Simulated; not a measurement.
The site moment computed for Ba2CoO4, space group P2_1/c.

Method: PBEsol with U = 3.5 eV on Co d; plane-wave spin-polarised DFT, collinear, default PAW files, self-consistent single point. Run with cutoff 420 eV, 4×4×4 k-mesh, Fermi-Dirac occupations, smearing width 0.02 eV, initial order ferro ++++, supercell matrix ([1, 0, 0], [0, 1, 0], [0, 0, 1]), start orbitals atoms, PAW set soft 2, starting moments on Co, summing to 12 μB. The run is spin-polarised, with a total moment of 20.00 μB a cell. The program's warnings: other magnetic order. Functional: PBEsol with U = 3.5 eV on Co d. The state is ferromagnetic and need not be the lowest. The cell is a computed entry of a database, at its computed volume; whether it is the phase that this substance takes at low temperature was not checked, so the results belong to this structure alone.

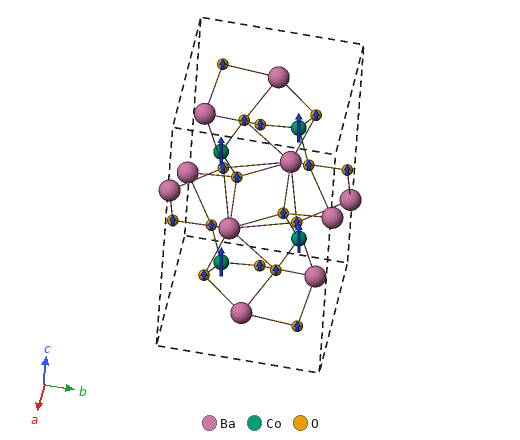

Site moment as arrows, the longest 2.80 μB. Up and down stand for the sign. Arrows give size and sign along the axis of quantisation, drawn up and down the page. Each arrow also spans its atom, so small moments look longer than they are. Some periodic images of atoms are drawn too.

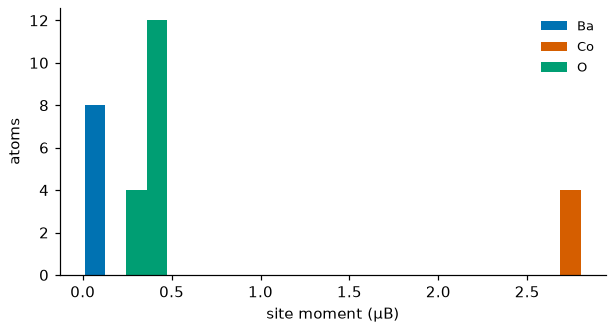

Site moment as a stacked histogram.

In doubt: warnings of the run leave room for a lower electronic state, so energies may not be the lowest and differences between runs may mislead.

Q: Describe the result.

Of the site moment by atom, the largest in size is 2.80 μB, on Co9. The site moments add up to 17.37 μB, near the cell's 20.00 μB; the rest lies between the atoms. Symmetry leaves 7 kinds of site among the 28 atoms, and equivalent atoms carry values of equal size.

Site moment by element, in μB:

| element | atoms | mean | spread (r.m.s.) | least | largest |
| --- | --- | --- | --- | --- | --- |
| Ba | 8 | 0.02 | 0.00 | 0.01 | 0.02 |
| Co | 4 | 2.80 | 0.00 | 2.80 | 2.80 |
| O | 16 | 0.38 | 0.02 | 0.36 | 0.41 |

The atoms farthest from the mean of their element:

| atom | x, y, z (Å) | site moment (μB) |
| --- | --- | --- |
| O25 | 1.38, 3.88, 0.81 | 0.41 |
| O26 | 1.84, 0.05, 4.41 | 0.41 |
| O27 | -0.94, 3.79, 9.62 | 0.41 |
| O28 | -1.40, 7.62, 6.02 | 0.41 |
| O13 | -0.98, 2.44, 4.42 | 0.36 |
| O14 | 4.19, 6.27, 0.80 | 0.36 |
| O15 | 1.42, 5.23, 6.01 | 0.36 |
| O16 | -3.75, 1.39, 9.63 | 0.36 |

Measured cost: 34 s on 1 × NVIDIA GB200 (shared by up to 2 runs) with 32 threads of Arm Neoverse V2, shared host (SCF, PBEsol+U, spin-polarised, Ba2CoO4, 28 atoms, k-mesh 4×4×4, cutoff 420 eV).

[Hosts, paths, dates, database ids (printed as entryN), source tags and the programs' standing remarks are cut or masked in the printed files.]

[Where a cell is said to come from a database of computed structures, the database is the Materials Project.]
